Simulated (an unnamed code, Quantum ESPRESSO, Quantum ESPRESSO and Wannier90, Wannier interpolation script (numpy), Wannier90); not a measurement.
# LiAg: spin Hall conductivity from Wannier functions

Wanted: a Wannier model of LiAg with spin–orbit coupling and its spin Hall conductivity.

Method: PBE, plane waves, spinors with spin–orbit coupling; Wannier interpolation, in Quantum ESPRESSO and Wannier90.

### Step 1. Starting point

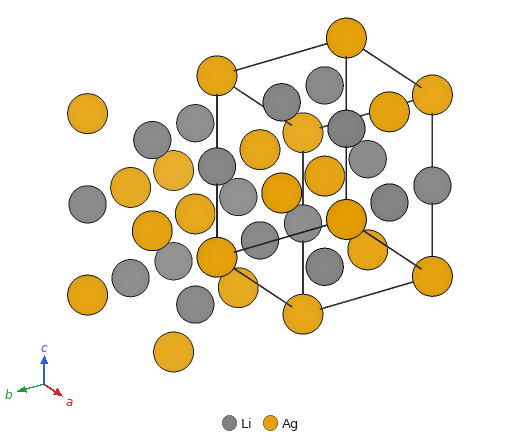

The cell as given, from a free direction (lithium grey, silver orange). 1×2×1 cells are drawn. This picture shows the conventional cell, with its axes. Some periodic images of atoms are drawn too.

Structure file:

```cif
data_structure
_symmetry_space_group_name_H-M 'P 1'
_symmetry_Int_Tables_number 1
_cell_length_a 4.4722
_cell_length_b 4.4722
_cell_length_c 4.4722
_cell_angle_alpha 117.258
_cell_angle_beta 117.258
_cell_angle_gamma 94.819
_cell_volume 65.62
loop_
_atom_site_label
_atom_site_type_symbol
_atom_site_fract_x
_atom_site_fract_y
_atom_site_fract_z
_atom_site_occupancy
Li1 Li 0.25000 0.75000 0.50000 1
Li2 Li 0.50000 0.50000 0.00000 1
Ag3 Ag 0.75000 0.25000 0.50000 1
Ag4 Ag 0.00000 0.00000 0.00000 1
```

The cell is taken from the Materials Project. The cell comes from a database of computed structures and need not be a phase that has been made.

### Step 2. The state with spin–orbit coupling

Without spin–orbit coupling the spin Hall conductivity of a non-magnetic crystal vanishes, so the run uses two-component states. It also sets the energy scale for the windows of the Wannier step.

scf.in

```
&control
  calculation = 'scf', prefix = 'w', outdir = './tmp', pseudo_dir = './pseudo'
/
&system
  ibrav = 0, nat = 4, ntyp = 2
  ecutwfc = 74
  occupations = 'smearing', smearing = 'fd', degauss = 0.003675
  nbnd = 75
  noncolin = .true., lspinorb = .true.
/
&electrons
  conv_thr = 1e-09, mixing_beta = 0.2, mixing_mode = 'plain', electron_maxstep = 100
/
CELL_PARAMETERS angstrom
 -2.32813680 2.32813680 3.02660183
 2.32813680 -2.32813680 3.02660183
 2.32813680 2.32813680 -3.02660183
ATOMIC_SPECIES
 Li 1.0 Li.upf
 Ag 1.0 Ag.upf
ATOMIC_POSITIONS crystal
 Li 0.25000000 0.75000000 0.50000000
 Li 0.50000000 0.50000000 0.00000000
 Ag 0.75000000 0.25000000 0.50000000
 Ag 0.00000000 0.00000000 0.00000000
K_POINTS automatic
 5 5 5 0 0 0
```

On the command line:

```
> OMP_NUM_THREADS=1 mpirun -n 4 pw.x -nk 4 -in scf.in > scf.out
```

The log of the run:

```text
[excerpt: banner, timings and solver notes left out]
Program PWSCF v.7.5 starts
     bravais-lattice index     =            0
     lattice parameter (alat)  =       8.4513  a.u.
     unit-cell volume          =     442.8217 (a.u.)^3
     number of atoms/cell      =            4
     number of atomic types    =            2
     number of electrons       =        44.00
     number of Kohn-Sham states=           75
     kinetic-energy cutoff     =      74.0000  Ry
     charge density cutoff     =     296.0000  Ry
     scf convergence threshold =      1.0E-09
     mixing beta               =       0.2000
     number of iterations used =            8  plain     mixing
     Exchange-correlation= PBE
                           (   1   4   3   4   0   0   0)
     Non magnetic calculation with spin-orbit
     celldm(1)=   8.451273  celldm(2)=   0.000000  celldm(3)=   0.000000
     celldm(4)=   0.000000  celldm(5)=   0.000000  celldm(6)=   0.000000
     crystal axes: (cart. coord. in units of alat)
               a(1) = (  -0.520577   0.520577   0.676756 )
               a(2) = (   0.520577  -0.520577   0.676756 )
               a(3) = (   0.520577   0.520577  -0.676756 )
     reciprocal axes: (cart. coord. in units 2 pi/alat)
               b(1) = (  0.000000  0.960472  0.738819 )
               b(2) = (  0.960472  0.000000  0.738819 )
               b(3) = (  0.960472  0.960472  0.000000 )
     PseudoPot. # 1 for Li read from file:
     ./pseudo/Li.upf
     Pseudo is Norm-conserving, Zval =  3.0
     Generated using ONCVPSP code by D. R. Hamann
     PseudoPot. # 2 for Ag read from file:
     ./pseudo/Ag.upf
     Pseudo is Norm-conserving + core correction, Zval = 19.0
     Generated using ONCVPSP code by D. R. Hamann
     atomic species   valence    mass     pseudopotential
     Li                3.00     1.00000     Li( 1.00)
     Ag               19.00     1.00000     Ag( 1.00)
     16 Sym. Ops., with inversion, found ( 8 have fractional translation)
   Cartesian axes
     site n.     atom                  positions (alat units)
         1        Li     tau(   1) = (   0.5205773   0.0000000   0.3383779  )
         2        Li     tau(   2) = (   0.0000000   0.0000000   0.6767559  )
         3        Ag     tau(   3) = (   0.0000000   0.5205773   0.3383779  )
         4        Ag     tau(   4) = (   0.0000000   0.0000000   0.0000000  )
     number of k points=    18  Fermi-Dirac smearing, width (Ry)=  0.0037
                       cart. coord. in units 2pi/alat
[... cut ...]
          k =-0.0000-0.0000 0.5911 (  4720 PWs)   bands (ev):
   -82.1551 -82.1551 -82.1489 -82.1489 -49.1723 -49.1723 -49.1542 -49.1542
   -44.0956 -44.0956 -44.0951 -44.0951 -44.0299 -44.0299 -44.0257 -44.0257
   -36.2439 -36.2439 -36.2332 -36.2332   4.4398   4.4398   4.7358   4.7358
     4.7752   4.7752   4.7756   4.7756   5.3385   5.3385   5.4082   5.4082
     5.4281   5.4281   5.8767   5.8767   6.1921   6.1921   6.1996   6.1996
     7.1812   7.1812   9.9384   9.9384  10.0437  10.0437  10.0942  10.0942
    14.1678  14.1678  14.1778  14.1778  19.1401  19.1401  19.3009  19.3009
    22.1141  22.1141  22.5084  22.5084  22.8715  22.8715  22.9464  22.9464
    23.0471  23.0471  23.9535  23.9535  24.1217  24.1217  24.2192  24.2192
    24.3738  24.3738  26.5798
          k = 0.0000 0.7684 0.0000 (  4750 PWs)   bands (ev):
   -82.1531 -82.1531 -82.1511 -82.1511 -49.1661 -49.1661 -49.1605 -49.1605
   -44.1046 -44.1046 -44.0785 -44.0785 -44.0447 -44.0447 -44.0187 -44.0187
   -36.2402 -36.2402 -36.2369 -36.2369   4.4348   4.4348   4.6223   4.6223
     4.7186   4.7186   4.9095   4.9095   5.3051   5.3051   5.4709   5.4709
     5.5912   5.5912   5.6734   5.6734   6.3135   6.3135   6.4864   6.4864
     7.9329   7.9329   8.4827   8.4827   9.4297   9.4297  10.1836  10.1836
    14.1685  14.1685  15.3861  15.3861  19.4747  19.4747  19.5523  19.5523
    20.1368  20.1368  20.2544  20.2544  23.2062  23.2062  23.2208  23.2208
    24.4021  24.4021  24.9884  24.9884  25.0802  25.0802  25.7808  25.7808
    26.2597  26.2597  27.0456
     the Fermi energy is     9.8434 ev
!    total energy              =    -648.89558818 Ry
     estimated scf accuracy    <          1.3E-10 Ry
     smearing contrib. (-TS)   =      -0.00042405 Ry
     internal energy E=F+TS    =    -648.89516413 Ry
     The total energy is F=E-TS. E is the sum of the following terms:
     one-electron contribution =    -389.46769571 Ry
     hartree contribution      =     205.27426386 Ry
     xc contribution           =     -99.37809847 Ry
     ewald contribution        =    -365.32363382 Ry
     convergence has been achieved in  11 iterations
     XML data file, charge density, pseudopotentials, collected wavefunctions
     Called by init_run:
     Called by electrons:
     Called by c_bands:
     Called by *egterg:
     Called by h_psi:
                                        0.00s GPU  (     205 calls)
     General routines
     Parallel routines
=------------------------------------------------------------------------------=
   JOB DONE.
=------------------------------------------------------------------------------=
=------------------------------------------------------------------------------=
   JOB DONE.
=------------------------------------------------------------------------------=
```

Wall time 67 s (4 MPI ranks of Arm Neoverse V2, shared host).

Read from the output:

```yaml
fermi_energy: 9.843 eV
```

The run, held to time reversal, converged; its Fermi energy lies at 9.84 eV on this program's zero.

### Step 3. Reference path

A path that lies mostly off the mesh serves as the test of the interpolation.

bands.in

```
&control
  calculation = 'bands', prefix = 'w', outdir = './tmp', pseudo_dir = './pseudo', verbosity = 'low'
/
&system
  ibrav = 0, nat = 4, ntyp = 2
  ecutwfc = 74
  occupations = 'smearing', smearing = 'fd', degauss = 0.003675
  nbnd = 75
  noncolin = .true., lspinorb = .true.
/
&electrons
  conv_thr = 1e-09, mixing_beta = 0.2, mixing_mode = 'plain', electron_maxstep = 100, diago_full_acc = .true.
/
CELL_PARAMETERS angstrom
 -2.32813680 2.32813680 3.02660183
 2.32813680 -2.32813680 3.02660183
 2.32813680 2.32813680 -3.02660183
ATOMIC_SPECIES
 Li 1.0 Li.upf
 Ag 1.0 Ag.upf
ATOMIC_POSITIONS crystal
 Li 0.25000000 0.75000000 0.50000000
 Li 0.50000000 0.50000000 0.00000000
 Ag 0.75000000 0.25000000 0.50000000
 Ag 0.00000000 0.00000000 0.00000000
K_POINTS crystal_b
6
 0.00000000 0.00000000 0.00000000 10
 -0.00000000 0.00000000 0.50000000 10
 0.25000000 0.25000000 0.25000000 10
 -0.00000000 0.50000000 0.00000000 10
 0.00000000 0.00000000 0.00000000 10
 0.50000000 0.50000000 -0.50000000 10
```

On the command line:

```
> OMP_NUM_THREADS=1 mpirun -n 4 pw.x -nk 4 -in bands.in > bands.out
```

The log of the run:

```text
[excerpt: banner, timings and solver notes left out]
[banner, memory and clock lines left out]
     bravais-lattice index     =            0
     lattice parameter (alat)  =       8.4513  a.u.
     unit-cell volume          =     442.8217 (a.u.)^3
     number of atoms/cell      =            4
     number of atomic types    =            2
     number of electrons       =        44.00
     number of Kohn-Sham states=           75
     kinetic-energy cutoff     =      74.0000  Ry
     charge density cutoff     =     296.0000  Ry
     Exchange-correlation= PBE
[...]
4.7615   4.7615   4.7615   4.7615   5.4471   5.4471   5.4471   5.4471
     5.6614   5.6614   5.6614   5.6614   6.2990   6.2990   6.2990   6.2990
     8.3575   8.3575   8.3575   8.3575   9.7039   9.7039   9.7039   9.7039
    14.1246  14.1246  14.1246  14.1246  20.8759  20.8759  20.8759  20.8759
    21.1016  21.1016  21.1016  21.1016  22.8786  22.8786  22.8786  22.8786
    23.0925  23.0925  23.0925  23.0925  25.4606  25.4606  25.4606  25.4606
    26.1258  26.1258  26.1258
     XML data file, pseudopotentials, collected wavefunctions
                                        0.00s GPU  (     460 calls)
                                        0.00s GPU  (     460 calls)
```

It took 1.7 min on 4 MPI ranks.

### Step 4. Non-self-consistent run

This interface needs every point of a uniform mesh, without symmetry, and many empty states for the outer window.

nscf.in

```
&control
  calculation = 'nscf', prefix = 'w', outdir = './tmp', pseudo_dir = './pseudo', verbosity = 'low'
/
&system
  ibrav = 0, nat = 4, ntyp = 2
  ecutwfc = 74
  occupations = 'smearing', smearing = 'fd', degauss = 0.003675
  nbnd = 126
  noncolin = .true., lspinorb = .true.
  nosym = .true., noinv = .true.
/
&electrons
  conv_thr = 1e-09, mixing_beta = 0.2, mixing_mode = 'plain', electron_maxstep = 100, diago_full_acc = .true.
/
CELL_PARAMETERS angstrom
 -2.32813680 2.32813680 3.02660183
 2.32813680 -2.32813680 3.02660183
 2.32813680 2.32813680 -3.02660183
ATOMIC_SPECIES
 Li 1.0 Li.upf
 Ag 1.0 Ag.upf
ATOMIC_POSITIONS crystal
 Li 0.25000000 0.75000000 0.50000000
 Li 0.50000000 0.50000000 0.00000000
 Ag 0.75000000 0.25000000 0.50000000
 Ag 0.00000000 0.00000000 0.00000000
K_POINTS crystal
64
 0.0000000000 0.0000000000 0.0000000000 0.01562500
 0.0000000000 0.0000000000 0.2500000000 0.01562500
 0.0000000000 0.0000000000 0.5000000000 0.01562500
 ... (the rest of the uniform mesh)
```

On the command line:

```
> OMP_NUM_THREADS=1 mpirun -n 4 pw.x -nk 4 -in nscf.in > nscf.out
```

The log of the run:

```text
[excerpt: banner, timings and solver notes left out]
[banner, memory and clock lines left out]
     bravais-lattice index     =            0
     lattice parameter (alat)  =       8.4513  a.u.
     unit-cell volume          =     442.8217 (a.u.)^3
     number of atoms/cell      =            4
     number of atomic types    =            2
     number of electrons       =        44.00
     number of Kohn-Sham states=          126
     kinetic-energy cutoff     =      74.0000  Ry
     charge density cutoff     =     296.0000  Ry
[...]
34.1217  34.1217  34.1617  34.1617  34.2096  34.2096  34.2115  34.2115
    35.4702  35.4702  35.6015  35.6015  37.1236  37.1236  37.3029  37.3029
    42.1887  42.1887  42.2379  42.2379  43.7860  43.7860  43.7917  43.7917
    44.0010  44.0010  44.0162  44.0162  44.5593  44.5593  44.5882  44.5882
    45.2110  45.2110  45.2113  45.2113  45.9715  45.9715
     the Fermi energy is    10.0111 ev
     (compare with:     9.8434 eV, computed in scf)
     XML data file, pseudopotentials, collected wavefunctions
                                        0.00s GPU  (     622 calls)
                                        0.00s GPU  (     622 calls)
```

It took 4.9 min on 4 MPI ranks; 20 min of CPU time.

### Step 5. Overlaps, projections and spin matrices

Overlaps between neighbouring points give spreads and the position operator; the spin matrices serve the spin current.

pw2wan.in

```
&inputpp
  outdir = './tmp', prefix = 'w', seedname = 'w'
  write_mmn = .true., write_amn = .true., write_spn = .true., spn_formatted = .true.
/
```

On the command line:

```
> OMP_NUM_THREADS=1 mpirun -n 4 pw2wannier90.x -in pw2wan.in > pw2wannier90.out
```

The log of the run:

```text
[excerpt: banner, timings and solver notes left out]
[banner, memory and clock lines left out]
     Reading nscf_save data
     ./tmp/w.save/
     IMPORTANT: XC functional enforced from input :
     Exchange-correlation= PBE
                           (   1   4   3   4   0   0   0)
     Any further DFT definition will be discarded
     Please, verify this is what you really want
     Reading collected, re-writing distributed wavefunctions
      Spin CASE ( non-collinear )
  Wannier mode is: standalone
  -----------------
  *** Reading nnkp
  -----------------
[...]
0.520577    0.000000    0.338378  1  1  1    1.000000
[... cut ...]
  *** Compute  A projections
  Number of local k points =       64
  AMN calculated
  ---------------
  *** Compute  M
  ---------------
  Number of local k points =       64
  MMN calculated
  ------------------
  *** Compute  Spin
  ------------------
  Number of local k points =       64
  SPIN calculated
  *** Orbital terms are not computed
  *** SHC terms are not computed
  ----------------
  *** Write bands
  ----------------
  *** Plot info is not printed
  *** Parity info is not printed
  ------------
  *** Stop pp
  ------------
     Internal routines:
     Internal routines:
```

Run time: 78 s. Hardware: 4 MPI ranks.

### Step 6. Wannier90

The subspace is chosen for smoothness across the zone with the frozen states kept; with no localisation steps the functions are the projections of the trial orbitals on that subspace.

w.win

```
num_wann = 52
num_bands = 106
exclude_bands = 1-20
dis_win_max = 44.88
dis_froz_max = 11.84
dis_num_iter = 100
dis_conv_tol = 1e-7
dis_mix_ratio = 0.8
num_iter = 0
conv_tol = 1e-6
conv_window = 4
num_print_cycles = 50
guiding_centres = true
spinors = true
spn_formatted = true
write_u_matrices = true
begin projections
f=0.250000,0.750000,0.500000:s;p
f=0.500000,0.500000,0.000000:s;p
f=0.750000,0.250000,0.500000:s;p;d
f=0.000000,0.000000,0.000000:s;p;d
end projections
begin unit_cell_cart
ang
 -2.32813680 2.32813680 3.02660183
 2.32813680 -2.32813680 3.02660183
 2.32813680 2.32813680 -3.02660183
end unit_cell_cart
begin atoms_frac
Li 0.25000000 0.75000000 0.50000000
Li 0.50000000 0.50000000 0.00000000
Ag 0.75000000 0.25000000 0.50000000
Ag 0.00000000 0.00000000 0.00000000
end atoms_frac
mp_grid = 4 4 4
begin kpoints
 0.0000000000 0.0000000000 0.0000000000
 0.0000000000 0.0000000000 0.2500000000
 0.0000000000 0.0000000000 0.5000000000
 ... (the rest of the uniform mesh)
end kpoints
```

On the command line:

```
> OMP_NUM_THREADS=1 mpirun -n 4 wannier90.x w > wannier90.out
```

The log of the run:

```text
[excerpt: banners, tables of k-points and intermediate centres left out]
                                    SYSTEM
                                    ------
                              Lattice Vectors (Ang)
                    a_1    -2.328137   2.328137   3.026602
                    a_2     2.328137  -2.328137   3.026602
                    a_3     2.328137   2.328137  -3.026602
                   Unit Cell Volume:      65.61940  (Ang^3)
                        Reciprocal-Space Vectors (Ang^-1)
                    b_1     0.000000   1.349402   1.037993
                    b_2     1.349402   0.000000   1.037993
                    b_3     1.349402   1.349402  -0.000000
 *----------------------------------------------------------------------------*
 |   Site       Fractional Coordinate          Cartesian Coordinate (Ang)     |
 +----------------------------------------------------------------------------+
 | li   1   0.25000   0.75000   0.50000   |    2.32814  -0.00000   1.51330    |
 | li   2   0.50000   0.50000  -0.00000   |    0.00000   0.00000   3.02660    |
 | ag   1   0.75000   0.25000   0.50000   |    0.00000   2.32814   1.51330    |
 | ag   2   0.00000   0.00000   0.00000   |    0.00000   0.00000   0.00000    |
 *----------------------------------------------------------------------------*
[... cut ...]
  WF centre and spread   34  ( -0.000000,  2.328137,  1.513301 )     0.68070394
  WF centre and spread   35  (  0.000000,  0.000000, -0.000000 )     1.87394221
  WF centre and spread   36  ( -0.000000,  0.000000,  0.000000 )     1.87394221
  WF centre and spread   37  (  0.000000,  0.000000, -0.000000 )     2.05009439
  WF centre and spread   38  (  0.000000,  0.000000, -0.000000 )     2.05009439
  WF centre and spread   39  (  0.000000,  0.000000,  0.109077 )     2.06690594
  WF centre and spread   40  ( -0.000000, -0.000000,  0.109077 )     2.06690594
  WF centre and spread   41  (  0.000000,  0.000000, -0.109077 )     2.06690594
  WF centre and spread   42  (  0.000000,  0.000000, -0.109077 )     2.06690594
  WF centre and spread   43  (  0.000000,  0.000000, -0.000000 )     0.67689879
  WF centre and spread   44  (  0.000000,  0.000000, -0.000000 )     0.67689879
  WF centre and spread   45  ( -0.000000, -0.000000,  0.004195 )     0.66317779
  WF centre and spread   46  (  0.000000,  0.000000,  0.004195 )     0.66317779
  WF centre and spread   47  ( -0.000000, -0.000000, -0.004195 )     0.66317779
  WF centre and spread   48  (  0.000000,  0.000000, -0.004195 )     0.66317779
  WF centre and spread   49  (  0.000000,  0.000000, -0.000000 )     0.66193576
  WF centre and spread   50  ( -0.000000,  0.000000, -0.000000 )     0.66193576
  WF centre and spread   51  (  0.000000, -0.000000, -0.000000 )     0.68070394
  WF centre and spread   52  (  0.000000, -0.000000,  0.000000 )     0.68070394
  Sum of centres and spreads ( 18.625094, 41.906462, 63.558638 )    66.96985100
         Spreads (Ang^2)       Omega I      =    39.097668387
        ================       Omega D      =     0.001976028
                               Omega OD     =    27.870206580
    Final Spread (Ang^2)       Omega Total  =    66.969850996
 Writing checkpoint file w.chk... done
 *---------------------------------------------------------------------------*
 |                               PLOTTING                                    |
 *---------------------------------------------------------------------------*
 *===========================================================================*
 *===========================================================================*
 All done: wannier90 exiting
```

Wannier90's subspace iteration was stopped at its cap, which is common practice; the check of the interpolation is the first test of the model.

This step gave:

| Item | Value |
| --- | --- |
| gauge-invariant spread | 39.10 Å² |
| diagonal spread | 0.001976 Å² |
| off-diagonal spread | 27.87 Å² |
| total spread | 66.97 Å² |

[end of part 1 of 2]

[Logs and program files are shortened in this print: banners, set-up blocks, solver, clock and traceback lines can be left out without a mark of their own.]

[Logs are printed without paths, hosts, clocks, repeated set-up lines and the standing remarks that a program may print on its own settings, such as how far it seeks lower states.]

[Hosts, paths, dates, database ids (printed as entryN), source tags and the programs' standing remarks are cut or masked in the printed files.]

[Where a cell is said to come from a database of computed structures, the database is the Materials Project.]

[Lattice constants of own cells that a recipe calls measured were typed without a cited source.]
